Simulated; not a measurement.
# Geometry relaxation, with input and output: Si8ClO16 (part 1 of 3)

- system: Si8ClO16 (slab, 25 atoms in the cell)
- method: DFT PBE-D3(BJ), scalar-relativistic, plane waves, PAW, PAW set soft_1, spin-polarised

The structure derives from an entry of the Crystallography Open Database. The input holds or restrains some coordinates. It belongs to a series of runs on one base structure; here: end point B relaxed. Figures and captions count atoms from 1; the log counts them from 0 in places.

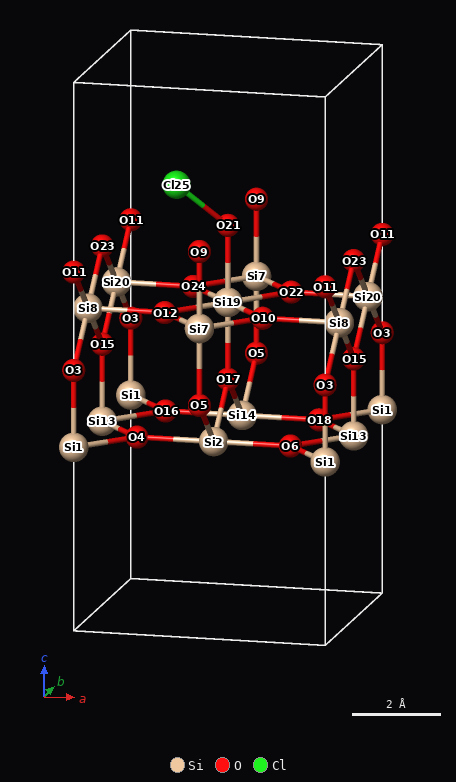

Fig. 1: The structure as given in the input (ball-and-stick view of the cell of the calculation, with the vacuum cut short, seen slightly off an axis; atoms are numbered from 1 in the order of the input). An atom can appear more than once, as a periodic image.

**Input**
```yaml
crystal:
  lattice:
    - [5.916928, 0.0, 0.0]
    - [0.0, 5.3368, 0.0]
    - [0.0, 0.0, 17.764311]
  atoms:
    - { symbol: Si, position: [0.0, 0.0, 0.05629264] }
    - { symbol: Si, position: [0.50000001, 0.25, 0.05629264] }
    - { symbol: O, position: [0.0, 0.0, 0.15794851] }
    - { symbol: O, position: [0.1948, 0.25, 0.05629264] }
    - { symbol: O, position: [0.50000001, 0.0, 0.12117653] }
    - { symbol: O, position: [0.80520002, 0.25, 0.05629264] }
    - { symbol: Si, position: [0.50000001, 0.0, 0.2228324] }
    - { symbol: Si, position: [0.0, 0.25, 0.2228324] }
    - { symbol: O, position: [0.50000001, 0.0, 0.32448827] }
    - { symbol: O, position: [0.69480001, 0.25, 0.2228324] }
    - { symbol: O, position: [0.0, 0.0, 0.28771629] }
    - { symbol: O, position: [0.30520001, 0.25, 0.2228324] }
    - { symbol: Si, position: [0.0, 0.5, 0.05629264] }
    - { symbol: Si, position: [0.50000001, 0.75, 0.05629264] }
    - { symbol: O, position: [0.0, 0.5, 0.15794851] }
    - { symbol: O, position: [0.1948, 0.75, 0.05629264] }
    - { symbol: O, position: [0.50000001, 0.5, 0.12117653] }
    - { symbol: O, position: [0.80520002, 0.75, 0.05629264] }
    - { symbol: Si, position: [0.50000001, 0.5, 0.2228324] }
    - { symbol: Si, position: [0.0, 0.75, 0.2228324] }
    - { symbol: O, position: [0.50000001, 0.5, 0.32448827] }
    - { symbol: O, position: [0.69480001, 0.75, 0.2228324] }
    - { symbol: O, position: [0.0, 0.5, 0.28771629] }
    - { symbol: O, position: [0.30520001, 0.75, 0.2228324] }
    - { symbol: Cl, position: [0.33333334, 0.33333333, 0.38641018], spin: 1.0 }
magnetization:
  spin_polarized: true
basis:
  ecutwfc: 420.0
kpoints:
  mp_grid: { grid: [2, 2, 1] }
hamiltonian:
  xc: pbe
  dispersion: d3bj
  pseudopotentials: { kind: paw, paw: { folder: soft_1 } }
scf:
  occupations: { method: gaussian, width: 0.05 }
  lower_state_search: "off"
relax:
  f_tol: 0.03
  max_steps: 60
  adjacent_minimum: "off"
  constraints: [{ sites: [0, 1, 3, 5, 12, 13, 15, 17] }]
```

Launch command:
```bash
dft run input.yaml --threads 2 --pin off --max-ram 5120MiB --backend cpu --events-out ev --progress --plain --runs-dir out
```

**Log**
```
Engine: dft, aarch64-unknown-linux-gnu
Pseudopotentials: kind: paw
Pseudopotential: Si, paw, valence charge 4, recommended cutoff 420 eV (normal), [file]
Pseudopotential: O, paw, valence charge 6, recommended cutoff 420 eV (normal), [file]
Pseudopotential: Cl, paw, valence charge 7, recommended cutoff 420 eV (normal), [file]
Functional definition: PBE
  parameter kappa = 0.804
  parameter beta = 0.06672455060314922
  exchange = pbe_x(kappa = kappa, mu = beta*pi^2/3)
  correlation = pbe_c(beta = beta)
Crystal: 25 atoms, lattice volume = 560.952 Å³
Basis set: ecut = 420 eV, 10957 PW (Γ), exchange–correlation on 80×72×240 points (8 copies of the dense FFT grid, shifted against one another)
Bands: 93, of which v1, the nominal top of the filled ones, is band 68 counted from 1 (67 counted from 0)
Symmetry: 1 space group operations
Space group: P1 (ITA 1), of the structure as read, at distance tolerance 8.2e-5 Å
Magnetic group: BNS 1.1 (UNI 1), of the structure as read, at distance tolerance 8.2e-5 Å
k-points: 4
Non-local potential: Si, projectors of the file, l = 0: 2, l = 1: 2, l = 2: 1
Non-local potential: O, projectors of the file, l = 0: 2, l = 1: 2, l = 2: 1
Non-local potential: Cl, projectors of the file, l = 0: 2, l = 1: 2, l = 2: 1
PAW form: soft (Blöchl's): semilocal exchange-correlation on the pseudo side does not see the compensation charge
PAW one-centre angular grid: Si, 110 points (default); XC on 64 Gauss nodes
PAW one-centre angular grid: O, 110 points (default); XC on 64 Gauss nodes
PAW one-centre angular grid: Cl, 110 points (default); XC on 64 Gauss nodes
Initial density: superposition of atomic densities (neutral atoms: chi_scale 0, normalization atom)
Starting moments: Σ|m| = 1 μB on 1 of 25 sites
Initial wavefunctions: pseudopotential atomic-orbital guess
Functional: x = pbe(κ = 0.804, μ = 0.2195149727645171), c = pbe(β = 0.06672455060314922)
SCF iter   1: F=—  HF=-15277.985580 eV  |F-HF|=—  |Δ(HF+E_count)|=         —  Δρ=6.13e-2 (↑6.13e-2 ↓5.96e-2)  dr2=1.09e2  dr2_m=1.73e-1  M=0.977 μB ∫|m|=1.011 μB  β_m=0.30  ethr=3.10e-3  ⟨swp⟩=8.2  Hψ=4144  notcnv=0  defer=63
preconditioner: auto → Resta (q_TF=auto, 2.152 Å⁻¹)  ε∞=2.1  [insulator: Δε(μ)=0.126 eV  Ē_g=17.556 eV  σ=0.050 eV  W_gap=0.92  n_scr=94 (ndim 8)  ℏωp=18.2 eV  f_vac=0.534  D(μ)=2.90/eV (n_scr^D=4)  ε∞_Penn≈2.1  vacuum switching on, ρ_ref=2.2e-2 e/Å³]
spin=Collinear: Resta preconditioning applied to the charge; magnetization (m = ρ↑ − ρ↓) channel mixes plain (no charge-response kernel on spin).
SCF iter   2: F=—  HF=-15261.133492 eV  |F-HF|=—  |Δ(HF+E_count)|=    1.69e1  Δρ=5.53e-2 (↑5.53e-2 ↓5.10e-2)  dr2=2.07e2  dr2_m=1.62e-1  M=0.151 μB ∫|m|=0.527 μB  β_m=0.30  ethr=3.10e-3  ⟨swp⟩=5.0  Hψ=1868  notcnv=0  defer=159
preconditioner: auto → LDOS  [metal: Δε(μ)=0.072 eV  Ē_g=15.580 eV  σ=0.050 eV  W_gap=0.50  n_scr=94 (ndim 8)  ℏωp=18.2 eV  f_vac=0.538  D(μ)=20.65/eV (n_scr^D=158)]
spin=Collinear: LDOS preconditioning applied to the charge; magnetization (m = ρ↑ − ρ↓) channel mixes plain (no charge-response kernel on spin).
SCF iter   3: F=—  HF=-15257.218877 eV  |F-HF|=—  |Δ(HF+E_count)|=    3.91e0  Δρ=2.65e-2 (↑2.65e-2 ↓2.50e-2)  dr2=2.25e1  dr2_m=2.96e-2  M=0.716 μB ∫|m|=0.741 μB  β_m=0.30  ethr=3.10e-3  ⟨swp⟩=3.4  Hψ=1410  notcnv=0  defer=158
SCF iter   4: F=—  HF=-15253.386129 eV  |F-HF|=—  |Δ(HF+E_count)|=    3.83e0  Δρ=1.96e-2 (↑1.85e-2 ↓1.96e-2)  dr2=1.12e1  dr2_m=6.52e-2  M=0.871 μB ∫|m|=0.896 μB  β_m=0.30  ethr=3.10e-3  ⟨swp⟩=3.2  Hψ=1493  notcnv=0  defer=153
SCF iter   5: F=—  HF=-15253.235879 eV  |F-HF|=—  |Δ(HF+E_count)|=   1.50e-1  Δρ=1.10e-2 (↑1.10e-2 ↓9.33e-3)  dr2=3.67e0  dr2_m=2.64e-2  M=0.664 μB ∫|m|=0.693 μB  β_m=0.30  ethr=3.10e-3  ⟨swp⟩=2.0  Hψ=746  notcnv=0  defer=150
SCF iter   6: F=—  HF=-15253.133264 eV  |F-HF|=—  |Δ(HF+E_count)|=   1.03e-1  Δρ=1.52e-2 (↑1.33e-2 ↓1.52e-2)  dr2=1.09e1  dr2_m=4.53e-2  M=0.462 μB ∫|m|=0.517 μB  β_m=0.30  ethr=2.72e-3  ⟨swp⟩=2.2  Hψ=813  notcnv=0  defer=153
SCF iter   7: F=—  HF=-15252.958396 eV  |F-HF|=—  |Δ(HF+E_count)|=   1.75e-1  Δρ=1.02e-2 (↑1.02e-2 ↓8.29e-3)  dr2=1.89e0  dr2_m=6.71e-2  M=0.722 μB ∫|m|=0.756 μB  β_m=0.30  ethr=2.72e-3  ⟨swp⟩=2.0  Hψ=700  notcnv=0  defer=152
SCF iter   8: F=—  HF=-15252.926680 eV  |F-HF|=—  |Δ(HF+E_count)|=   3.17e-2  Δρ=8.64e-3 (↑6.11e-3 ↓8.64e-3)  dr2=4.75e-1  dr2_m=1.84e-1  M=0.988 μB ∫|m|=1.009 μB  β_m=0.30  ethr=1.40e-3  ⟨swp⟩=1.5  Hψ=761  notcnv=0  defer=152
SCF iter   9: F=—  HF=-15252.989357 eV  |F-HF|=—  |Δ(HF+E_count)|=   6.27e-2  Δρ=1.06e-2 (↑6.40e-3 ↓1.06e-2)  dr2=1.73e-1  dr2_m=3.58e-1  M=1.476 μB ∫|m|=1.487 μB  β_m=0.30  ethr=3.52e-4  ⟨swp⟩=2.0  Hψ=842  notcnv=0  defer=152
Mixer restart at iter 9: flushing history
spin-set hold released at iteration 9 (site moments contracting): the magnetisation degrees of freedom join the quasi-Newton model from the next iteration; the mixer history was flushed
SCF iter  10: F=—  HF=-15253.092006 eV  |F-HF|=—  |Δ(HF+E_count)|=   1.03e-1  Δρ=1.24e-2 (↑8.85e-3 ↓1.24e-2)  dr2=2.89e-1  dr2_m=5.33e-1  M=2.080 μB ∫|m|=2.088 μB  β_m=0.65  ethr=1.28e-4  ⟨swp⟩=2.0  Hψ=987  notcnv=0  defer=152
SCF iter  11: F=—  HF=-15253.312880 eV  |F-HF|=—  |Δ(HF+E_count)|=   2.21e-1  Δρ=1.58e-2 (↑6.83e-3 ↓1.58e-2)  dr2=1.32e0  dr2_m=5.53e-1  M=2.493 μB ∫|m|=2.512 μB  β_m=0.82  ethr=1.28e-4  ⟨swp⟩=2.4  Hψ=1169  notcnv=0  defer=152
SCF iter  12: F=—  HF=-15253.400983 eV  |F-HF|=—  |Δ(HF+E_count)|=   8.81e-2  Δρ=1.29e-2 (↑3.82e-3 ↓1.29e-2)  dr2=1.53e0  dr2_m=2.62e-1  M=2.571 μB ∫|m|=2.607 μB  β_m=0.91  ethr=1.28e-4  ⟨swp⟩=2.0  Hψ=1236  notcnv=0  defer=154
SCF iter  13: F=—  HF=-15253.338413 eV  |F-HF|=—  |Δ(HF+E_count)|=   6.26e-2  Δρ=8.04e-3 (↑3.97e-3 ↓8.04e-3)  dr2=8.48e-1  dr2_m=1.04e-1  M=2.587 μB ∫|m|=2.633 μB  β_m=0.96  ethr=1.28e-4  ⟨swp⟩=2.0  Hψ=942  notcnv=0  defer=154
SCF iter  14: F=—  HF=-15253.316014 eV  |F-HF|=—  |Δ(HF+E_count)|=   2.24e-2  Δρ=5.86e-3 (↑4.47e-3 ↓5.86e-3)  dr2=4.31e-1  dr2_m=7.21e-2  M=2.506 μB ∫|m|=2.555 μB  β_m=0.98  ethr=1.28e-4  ⟨swp⟩=1.9  Hψ=639  notcnv=0  defer=154
SCF iter  15: F=—  HF=-15253.315372 eV  |F-HF|=—  |Δ(HF+E_count)|=   6.42e-4  Δρ=5.73e-3 (↑5.73e-3 ↓4.56e-3)  dr2=2.52e-1  dr2_m=9.75e-2  M=2.424 μB ∫|m|=2.480 μB  β_m=0.84  ethr=1.28e-4  ⟨swp⟩=2.1  Hψ=857  notcnv=0  defer=154
SCF iter  16: F=—  HF=-15253.340004 eV  |F-HF|=—  |Δ(HF+E_count)|=   2.46e-2  Δρ=5.85e-3 (↑3.51e-3 ↓5.85e-3)  dr2=1.44e-1  dr2_m=8.83e-2  M=2.498 μB ∫|m|=2.564 μB  β_m=0.44  ethr=1.28e-4  ⟨swp⟩=2.1  Hψ=1062  notcnv=0  defer=152
SCF iter  17: F=—  HF=-15253.348898 eV  |F-HF|=—  |Δ(HF+E_count)|=   8.89e-3  Δρ=3.14e-3 (↑1.93e-3 ↓3.14e-3)  dr2=2.92e-2  dr2_m=2.99e-2  M=2.554 μB ∫|m|=2.623 μB  β_m=0.97  ethr=1.07e-4  ⟨swp⟩=2.0  Hψ=903  notcnv=0  defer=152
SCF iter  18: F=—  HF=-15253.383834 eV  |F-HF|=—  |Δ(HF+E_count)|=   3.49e-2  Δρ=4.34e-3 (↑2.19e-3 ↓4.34e-3)  dr2=4.06e-1  dr2_m=2.60e-2  M=2.944 μB ∫|m|=3.025 μB  β_m=0.99  ethr=2.17e-5  ⟨swp⟩=2.9  Hψ=1169  notcnv=0  defer=152  recentre
SCF iter  19: F=—  HF=-15253.384506 eV  |F-HF|=—  |Δ(HF+E_count)|=   6.72e-4  Δρ=5.42e-3 (↑1.24e-3 ↓5.42e-3)  dr2=3.92e-1  dr2_m=3.32e-2  M=2.909 μB ∫|m|=2.991 μB  β_m=0.99  ethr=2.17e-5  ⟨swp⟩=2.1  Hψ=1102  notcnv=0  defer=152
SCF iter  20: F=—  HF=-15253.372070 eV  |F-HF|=—  |Δ(HF+E_count)|=   1.24e-2  Δρ=4.58e-3 (↑1.87e-3 ↓4.58e-3)  dr2=3.21e-1  dr2_m=1.46e-2  M=2.841 μB ∫|m|=2.930 μB  β_m=1.00  ethr=2.17e-5  ⟨swp⟩=2.0  Hψ=1249  notcnv=0  defer=152
SCF iter  21: F=—  HF=-15253.367666 eV  |F-HF|=—  |Δ(HF+E_count)|=   4.40e-3  Δρ=2.56e-3 (↑9.21e-4 ↓2.56e-3)  dr2=6.97e-2  dr2_m=7.01e-3  M=2.634 μB ∫|m|=2.718 μB  β_m=0.99  ethr=2.17e-5  ⟨swp⟩=2.8  Hψ=1187  notcnv=0  defer=152
SCF iter  22: F=—  HF=-15253.368373 eV  |F-HF|=—  |Δ(HF+E_count)|=   7.07e-4  Δρ=1.34e-3 (↑6.55e-4 ↓1.34e-3)  dr2=2.21e-2  dr2_m=3.14e-3  M=2.685 μB ∫|m|=2.764 μB  β_m=0.99  ethr=2.17e-5  ⟨swp⟩=2.1  Hψ=848  notcnv=0  defer=152
SCF iter  23: F=—  HF=-15253.372266 eV  |F-HF|=—  |Δ(HF+E_count)|=   3.89e-3  Δρ=1.81e-3 (↑1.03e-3 ↓1.81e-3)  dr2=9.07e-2  dr2_m=5.44e-3  M=2.828 μB ∫|m|=2.906 μB  β_m=0.99  ethr=1.64e-5  ⟨swp⟩=2.0  Hψ=725  notcnv=0  defer=152
SCF iter  24: F=—  HF=-15253.372630 eV  |F-HF|=—  |Δ(HF+E_count)|=   3.64e-4  Δρ=1.71e-3 (↑1.08e-3 ↓1.71e-3)  dr2=1.13e-1  dr2_m=4.28e-3  M=2.859 μB ∫|m|=2.938 μB  β_m=1.00  ethr=1.64e-5  ⟨swp⟩=1.0  Hψ=592  notcnv=0  defer=152
SCF iter  25: F=—  HF=-15253.370496 eV  |F-HF|=—  |Δ(HF+E_count)|=   2.13e-3  Δρ=1.09e-3 (↑7.79e-4 ↓1.09e-3)  dr2=5.83e-2  dr2_m=1.17e-3  M=2.804 μB ∫|m|=2.888 μB  β_m=1.00  ethr=1.64e-5  ⟨swp⟩=1.9  Hψ=772  notcnv=0  defer=152
[...]
  greatest PAW one-centre occupation: 0.919 electrons in one spin orbital (limit 2), on the Cl atom at site 24 (counted from 0), in its partial waves of l = 0
relax step   1: F+E_penalty+E_count = -15253.37004192 eV  Δ(F+E_penalty+E_count) = +0.000e0 eV  max|allowed force component| = 4.660e0 eV/Å  Δτ_max = 0.0000 Å  (48 SCF iters, dr2 threshold 2.25e-5 eV, accepted)
Initial density: handed on by an earlier stage of this run
Starting moments: Σ|m| = 1 μB on 1 of 25 sites; this step starts from the density that it was given
Initial wavefunctions: those handed on with the density
preconditioner: auto → LDOS  [metal: Δε(μ)=0.029 eV  Ē_g=15.240 eV  σ=0.050 eV  W_gap=0.30  n_scr=94 (ndim 8)  ℏωp=18.2 eV  f_vac=0.546  D(μ)=11.56/eV (n_scr^D=74)]
spin=Collinear: LDOS preconditioning applied to the charge; magnetization (m = ρ↑ − ρ↓) channel mixes plain (no charge-response kernel on spin).
relax step   2: F+E_penalty+E_count = -15254.16394472 eV  Δ(F+E_penalty+E_count) = -7.939e-1 eV  max|allowed force component| = 3.610e0 eV/Å  Δτ_max = 0.1664 Å  (16 SCF iters, dr2 threshold 1.00e-4 eV, accepted)
preconditioner: auto → LDOS  [metal: Δε(μ)=0.044 eV  Ē_g=15.274 eV  σ=0.050 eV  W_gap=0.46  n_scr=94 (ndim 8)  ℏωp=18.2 eV  f_vac=0.545  D(μ)=8.88/eV (n_scr^D=48)]
spin=Collinear: LDOS preconditioning applied to the charge; magnetization (m = ρ↑ − ρ↓) channel mixes plain (no charge-response kernel on spin).
  greatest PAW one-centre occupation: 0.916 electrons in one spin orbital (limit 2), on the Cl atom at site 24 (counted from 0), in its partial waves of l = 0
relax step   3: F+E_penalty+E_count = -15255.03212663 eV  Δ(F+E_penalty+E_count) = -8.682e-1 eV  max|allowed force component| = 9.501e-1 eV/Å  Δτ_max = 0.1825 Å  (18 SCF iters, dr2 threshold 1.00e-4 eV, accepted)
preconditioner: auto → Resta (q_TF=auto, 2.152 Å⁻¹)  ε∞=2.4  [insulator: Δε(μ)=0.056 eV  Ē_g=15.154 eV  σ=0.050 eV  W_gap=0.57  n_scr=94 (ndim 8)  ℏωp=18.2 eV  f_vac=0.542  D(μ)=7.80/eV (n_scr^D=40)  ε∞_Penn≈2.4  vacuum switching on, ρ_ref=1.7e-2 e/Å³]
spin=Collinear: Resta preconditioning applied to the charge; magnetization (m = ρ↑ − ρ↓) channel mixes plain (no charge-response kernel on spin).
preconditioner: auto → LDOS  [metal: Δε(μ)=0.013 eV  Ē_g=15.165 eV  σ=0.050 eV  W_gap=0.15  n_scr=94 (ndim 8)  ℏωp=18.2 eV  f_vac=0.542  D(μ)=11.52/eV (n_scr^D=74)]
spin=Collinear: LDOS preconditioning applied to the charge; magnetization (m = ρ↑ − ρ↓) channel mixes plain (no charge-response kernel on spin).
```

Timing: the PBE-D3(BJ) relaxation behind this (25 atoms in its input) needed 4.1 min of wall time on 2 threads of Arm Neoverse V2, with a peak memory of 1.1 GiB. The host was shared, so the time is rough. The program was a development build.
